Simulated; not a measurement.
# BeMe(vinyl) (C3H6Be): single points with varied inputs

Aim: run BeMe(vinyl) (C3H6Be) under a spread of inputs, and see what each costs and gives.

Program: an electronic-structure code, Gaussian basis. Level of theory: the settings change from run to run. These are calculated values, not measurements.

1 further run of the same task is left out (it didn't finish).

### Step 1. The relaxed structure

The geometry comes from an earlier relaxation with PBE0-D4 in a triple-zeta def2 set; it is a stationary point, not always the lowest conformer.

10 atoms, charge 0, spin multiplicity 1.

Atoms are counted from 1 here; the program's logs count them from 0.

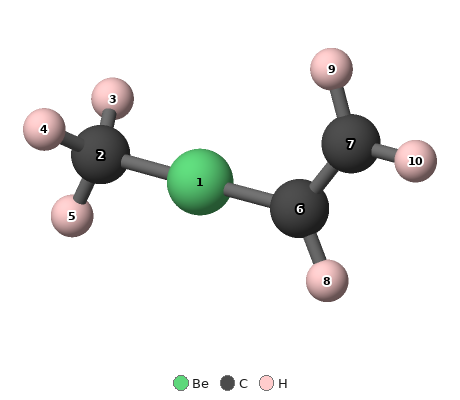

The structure; beryllium green, carbon dark grey, hydrogen pink; atoms are numbered from 1 in the order of the file.

Geometry (Å):

```
Be   -0.0891   -0.3333    0.3861
C    -0.0867   -0.3115    2.0646
H    -0.7415    0.4689    2.4673
H     0.9135   -0.1321    2.4735
H    -0.4341   -1.2626    2.4832
C    -0.0895   -0.3432   -1.2902
C     0.2003    0.7349   -2.0261
H    -0.3303   -1.2410   -1.8640
H     0.4570    1.6935   -1.5795
H     0.2004    0.7263   -3.1148
```

### Step 2. BCCD(T)/def2-mTZVPP

This run has atoms shaken by 0.03 Å.

in.yaml

```yaml
crystal:
  periodic: [false, false, false]
  atoms:
    - {symbol: Be, position_ang: [-0.108819, -0.332399, 0.308079]}
    - {symbol: C, position_ang: [-0.105026, -0.281623, 2.076092]}
    - {symbol: H, position_ang: [-0.786601, 0.440538, 2.570600]}
    - {symbol: H, position_ang: [0.906940, -0.161640, 2.481061]}
    - {symbol: H, position_ang: [-0.398152, -1.254972, 2.485416]}
    - {symbol: C, position_ang: [-0.077488, -0.360687, -1.308322]}
    - {symbol: C, position_ang: [0.190786, 0.693088, -2.052633]}
    - {symbol: H, position_ang: [-0.338910, -1.207682, -1.926418]}
    - {symbol: H, position_ang: [0.484920, 1.712225, -1.599941]}
    - {symbol: H, position_ang: [0.218379, 0.703412, -3.156842]}
basis:
  gaussian: {orbitals: def2-mTZVPP}
hamiltonian: {xc: {name: HF}}
correlation: {method: bccd_t}
```

Command:

```sh
$ dft run in.yaml --threads 4 --pin off --events-out ev --progress --plain --max-ram 3916MiB
```

The log of the run:

```text
Functional definition: HF
  name "HF"
  cite "Fock, Z. Phys. 61, 126 (1930) doi:10.1007/BF01340294"
  parent pbe
  exchange = exact_x
  correlation = 0
967 factors; integrals over basis functions are off by at most 1.1e-3 eV
mean field evaluation 1: about -3582.0533 eV, gradient 3.2e1 eV
mean field evaluation 2: about -3582.0603 eV, gradient 3.2e1 eV
mean field evaluation 4: about -3584.7959 eV, gradient 2.7e0 eV
mean field evaluation 8: about -3584.8248 eV, gradient 1.8e-4 eV
mean field evaluation 16: about -3584.8212 eV, gradient 1.7e-1 eV
mean field -3584.82477162 eV, -131.7398804754 hartree, gradient 3.7e-6 eV, S^2 0.000000; 0 other end points of the search recorded, 0 dependent functions left out
3 core orbitals not correlated: weight in the atoms' cores, before any rotation towards them, 1.000 or more for the frozen orbitals, at most 0.000 for the correlated occupied ones
reference -3584.82477162 eV, -131.7398804754 hartree; 11, 11 occupied and 84, 84 virtual orbitals, 967 factors
second order -12.87665684 eV of doubles, -0.00000000 eV of singles
cycle   1  -13.61397199 eV  change   -7.4e-1 eV  update   7.9e-2
cycle   2  -13.97895940 eV  change   -3.6e-1 eV  update   2.7e-2
cycle   3  -14.04964784 eV  change   -7.1e-2 eV  update   1.2e-2
cycle   4  -14.04980933 eV  change   -1.6e-4 eV  update   3.5e-3
cycle   5  -14.04930094 eV  change    5.1e-4 eV  update   1.2e-3
cycle   6  -14.04924727 eV  change    5.4e-5 eV  update   3.6e-4
cycle   7  -14.04928249 eV  change   -3.5e-5 eV  update   1.2e-4
cycle   8  -14.04929353 eV  change   -1.1e-5 eV  update   3.4e-5
cycle   9  -14.04929752 eV  change   -4.0e-6 eV  update   1.0e-5
perturbative correction -0.51608694 eV, -0.0189658454 hartree
Total energy: -3599.39015608 eV, -132.2751484816 hartree
```

Run time: 18 s. Hardware: 4 threads of Intel Xeon at 2.50GHz, shared host; peak memory 0.55 GiB.

### Step 3. B3LYP/def2-TZVP

Set apart from the defaults: charge +1, multiplicity 2, atoms shaken by 0.15 Å, D3(BJ) with three-body dispersion, the search for lower states set to full.

in.yaml

```yaml
crystal:
  periodic: [false, false, false]
  atoms:
    - {symbol: Be, position_ang: [-0.302293, -0.428900, 0.571885]}
    - {symbol: C, position_ang: [-0.230188, -0.350070, 2.175134]}
    - {symbol: H, position_ang: [-0.521658, 0.450906, 2.339860]}
    - {symbol: H, position_ang: [1.058484, -0.033926, 2.405226]}
    - {symbol: H, position_ang: [-0.531057, -1.557598, 2.510984]}
    - {symbol: C, position_ang: [0.082338, -0.478334, -1.259818]}
    - {symbol: C, position_ang: [0.200516, 0.402597, -1.767866]}
    - {symbol: H, position_ang: [-0.538598, -1.167916, -1.808779]}
    - {symbol: H, position_ang: [0.491101, 1.605546, -1.556926]}
    - {symbol: H, position_ang: [0.452183, 0.650249, -3.009128]}
basis:
  gaussian: {orbitals: def2-TZVP}
total_charge: 1
magnetization: {spin_polarized: true, initial_magnetization: 1}
hamiltonian: {xc: {name: B3LYP}, dispersion: d3bjatm}
scf: {lower_state_search: full}
```

Same command.

The log of the run (excerpt; [...] marks lines left out):

```text
Functional definition: B3LYP
  name "B3LYP"
  cite "Stephens, Devlin, Chabalowski & Frisch, J. Phys. Chem. 98, 11623 (1994) doi:10.1021/j100096a001"
  cite "Becke, Phys. Rev. A 38, 3098 (1988) doi:10.1103/PhysRevA.38.3098"
  cite "Lee, Yang & Parr, Phys. Rev. B 37, 785 (1988) doi:10.1103/PhysRevB.37.785"
  cite "Vosko, Wilk & Nusair, Can. J. Phys. 58, 1200 (1980) doi:10.1139/p80-159"
[...]
945 factors; their error is unknown
[...]
mean field -3592.94430047 eV, -132.0382676573 hartree, gradient 6.6e-5 eV, S^2 0.757556; 0 other end points of the search recorded, 0 dependent functions left out
reference -3592.94457226 eV, -132.0382776452 hartree; 14, 13 occupied and 134, 135 virtual orbitals, 945 factors
Total energy: -3593.21721084 eV, -132.0482969283 hartree
```

Run time: 24 s. Hardware: 4 threads of Intel Xeon at 2.50GHz, shared host.

⟨S²⟩ 0.758.

### Step 4. r2SCAN0/6-31++G**

Set apart from the defaults: charge -1, multiplicity 2, D3(BJ) with three-body dispersion.

in.yaml

```yaml
crystal:
  periodic: [false, false, false]
  atoms:
    - {symbol: Be, position_ang: [-0.089093, -0.333275, 0.386059]}
    - {symbol: C, position_ang: [-0.086669, -0.311451, 2.064560]}
    - {symbol: H, position_ang: [-0.741501, 0.468855, 2.467267]}
    - {symbol: H, position_ang: [0.913526, -0.132112, 2.473502]}
    - {symbol: H, position_ang: [-0.434056, -1.262648, 2.483173]}
    - {symbol: C, position_ang: [-0.089544, -0.343184, -1.290212]}
    - {symbol: C, position_ang: [0.200251, 0.734925, -2.026050]}
    - {symbol: H, position_ang: [-0.330311, -1.240978, -1.863974]}
    - {symbol: H, position_ang: [0.456999, 1.693537, -1.579492]}
    - {symbol: H, position_ang: [0.200378, 0.726341, -3.114823]}
basis:
  gaussian: {orbitals: "6-31++G**"}
total_charge: -1
magnetization: {spin_polarized: true, initial_magnetization: 1}
hamiltonian: {xc: {name: r2SCAN0}, dispersion: d3bjatm}
scf: {omitted_lower_state_checks: [starts]}
output: {forces: true}
```

The command is unchanged.

The log of the run (excerpt; [...] marks lines left out):

```text
Functional definition: r2SCAN0
  name "r2SCAN0"
  cite "Bursch, Neugebauer, Ehlert & Grimme, J. Chem. Phys. 156, 134105 (2022) doi:10.1063/5.0086040"
  cite "Furness, Kaplan, Ning, Perdew & Sun, J. Phys. Chem. Lett. 11, 8208 (2020) doi:10.1021/acs.jpclett.0c02405"
  cite "Furness, Kaplan, Ning, Perdew & Sun, J. Phys. Chem. Lett. 11, 9248 (2020) doi:10.1021/acs.jpclett.0c03077"
  parent r2scan
[...]
1010 factors; integrals over basis functions are off by at most 1.1e-3 eV
[...]
a density is far from that of the atoms, so the factors are made again for it
1033 factors; integrals over basis functions are off by at most 1.1e-3 eV
mean field -3606.48679047 eV, -132.5359449854 hartree, gradient 5.3e-6 eV, S^2 0.750125; 0 other end points of the search recorded, 0 dependent functions left out
[...]
Atom 1 at    -0.086669    -0.311451     2.064560 Å, force     0.001400     0.010197     0.010463 eV/Å
Atom 2 at    -0.741501     0.468855     2.467267 Å, force    -0.017018     0.013996    -0.033323 eV/Å
Atom 3 at     0.913526    -0.132112     2.473502 Å, force     0.020300    -0.001014    -0.036851 eV/Å
Atom 4 at    -0.434056    -1.262648     2.483173 Å, force    -0.016717    -0.049451    -0.015933 eV/Å
Atom 5 at    -0.089544    -0.343184    -1.290212 Å, force    -0.068533    -0.223342    -0.009515 eV/Å
Atom 6 at     0.200251     0.734925    -2.026050 Å, force     0.072656     0.252874    -0.215872 eV/Å
Atom 7 at    -0.330311    -1.240978    -1.863974 Å, force     0.008010     0.018600     0.009032 eV/Å
Atom 8 at     0.456999     1.693537    -1.579492 Å, force    -0.017438    -0.068105     0.010037 eV/Å
Atom 9 at     0.200378     0.726341    -3.114823 Å, force     0.000153     0.011440    -0.005404 eV/Å
Dipole moment:     0.105556     0.409434    -1.389052 e Å
Checks for a lower state left out: starts
```

It took 68 s on 4 threads of Intel Xeon at 2.50GHz, shared host.

Largest force 0.340 eV/Å, ⟨S²⟩ 0.750.

### Step 5. RPBE/def2-TZVP

This run has atoms shaken by 0.03 Å, the search for lower states set to off.

in.yaml

```yaml
crystal:
  periodic: [false, false, false]
  atoms:
    - {symbol: Be, position_ang: [-0.055342, -0.366095, 0.405260]}
    - {symbol: C, position_ang: [-0.075816, -0.349057, 2.081343]}
    - {symbol: H, position_ang: [-0.743546, 0.499474, 2.504431]}
    - {symbol: H, position_ang: [0.919412, -0.155072, 2.500811]}
    - {symbol: H, position_ang: [-0.431482, -1.316124, 2.509688]}
    - {symbol: C, position_ang: [-0.085782, -0.376919, -1.228948]}
    - {symbol: C, position_ang: [0.186812, 0.724115, -1.986044]}
    - {symbol: H, position_ang: [-0.387983, -1.227477, -1.884977]}
    - {symbol: H, position_ang: [0.419859, 1.665926, -1.560475]}
    - {symbol: H, position_ang: [0.210265, 0.793263, -3.121466]}
basis:
  gaussian: {orbitals: def2-TZVP}
hamiltonian: {xc: {name: RPBE}}
scf: {lower_state_search: off}
output: {forces: true}
```

The command is unchanged.

The log of the run (excerpt; [...] marks lines left out):

```text
Functional definition: RPBE
  name "RPBE"
  cite "Hammer, Hansen & Nørskov, Phys. Rev. B 59, 7413 (1999) doi:10.1103/PhysRevB.59.7413"
  cite "Perdew, Burke & Ernzerhof, Phys. Rev. Lett. 77, 3865 (1996) doi:10.1103/PhysRevLett.77.3865"
[...]
945 factors; their error is unknown
[...]
mean field -3611.02390968 eV, -132.7026810409 hartree, gradient 6.3e-6 eV, S^2 0.000000; 0 other end points of the search recorded, 0 dependent functions left out
[...]
reference -3611.02395826 eV, -132.7026828261 hartree; 14, 14 occupied and 134, 134 virtual orbitals, 945 factors
Total energy: -3611.02395826 eV, -132.7026828261 hartree
Atom 0 at    -0.055342    -0.366095     0.405260 Å, force    -0.135619    -0.058984     0.665218 eV/Å
Atom 1 at    -0.075816    -0.349057     2.081343 Å, force    -0.905263     0.807165     0.755641 eV/Å
Atom 2 at    -0.743546     0.499474     2.504431 Å, force     0.711687    -1.157448    -0.525556 eV/Å
Atom 3 at     0.919412    -0.155072     2.500811 Å, force     0.221419    -0.042711     0.124799 eV/Å
Atom 4 at    -0.431482    -1.316124     2.509688 Å, force     0.058312     0.393991    -0.063087 eV/Å
Atom 5 at    -0.085782    -0.376919    -1.228948 Å, force    -0.241788     0.170877    -2.124823 eV/Å
Atom 6 at     0.186812     0.724115    -1.986044 Å, force    -0.140511    -0.833534    -1.186552 eV/Å
Atom 7 at    -0.387983    -1.227477    -1.884977 Å, force     0.250313     0.028843     0.531632 eV/Å
Atom 8 at     0.419859     1.665926    -1.560475 Å, force     0.416881     1.157392     0.743391 eV/Å
Atom 9 at     0.210265     0.793263    -3.121466 Å, force    -0.235430    -0.465592     1.079336 eV/Å
Dipole moment:     0.017979     0.017122    -0.037684 e Å
Checks for a lower state left out: stability, starts, cluster_reference, orbital_swaps, neighbouring_geometries, increment
```

Wall time 4.2 s (4 threads of Intel Xeon at 2.50GHz, shared host).

Largest force 2.145 eV/Å, dipole 0.22 D.

### Step 6. The runs in one table

```
              level  charge  multiplicity  geometry  functions  energy (eV)   time
BCCD(T)/def2-mTZVPP       0             1    shaken         98    -3599.390   18 s
    B3LYP/def2-TZVP       1             2    shaken        148    -3593.217   24 s
  r2SCAN0/6-31++G**      -1             2   relaxed        112    -3606.536   68 s
     RPBE/def2-TZVP       0             1    shaken        148    -3611.024  4.2 s
```

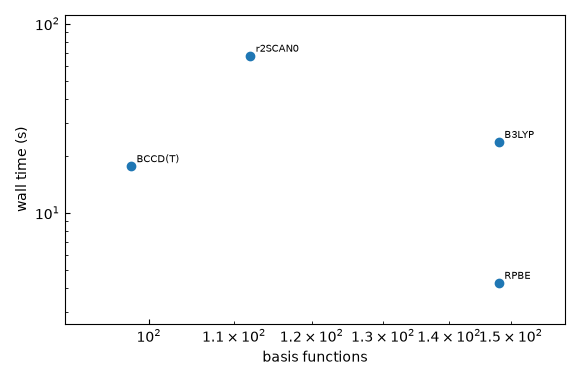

Wall time against the number of basis functions (shared host).

### Step 7. Outcome

| quantity | value |
| --- | --- |
| runs | 4 |
| quickest | RPBE/def2-TZVP, 4.2 s |
| slowest | r2SCAN0/6-31++G**, 68 s |

**Reading.** The runs differ in state or geometry as well as level, so their energies can't be set against each other. r2SCAN0/6-31++G** took 16 times as long as RPBE/def2-TZVP. The jobs differ in tasks and options as well as level.
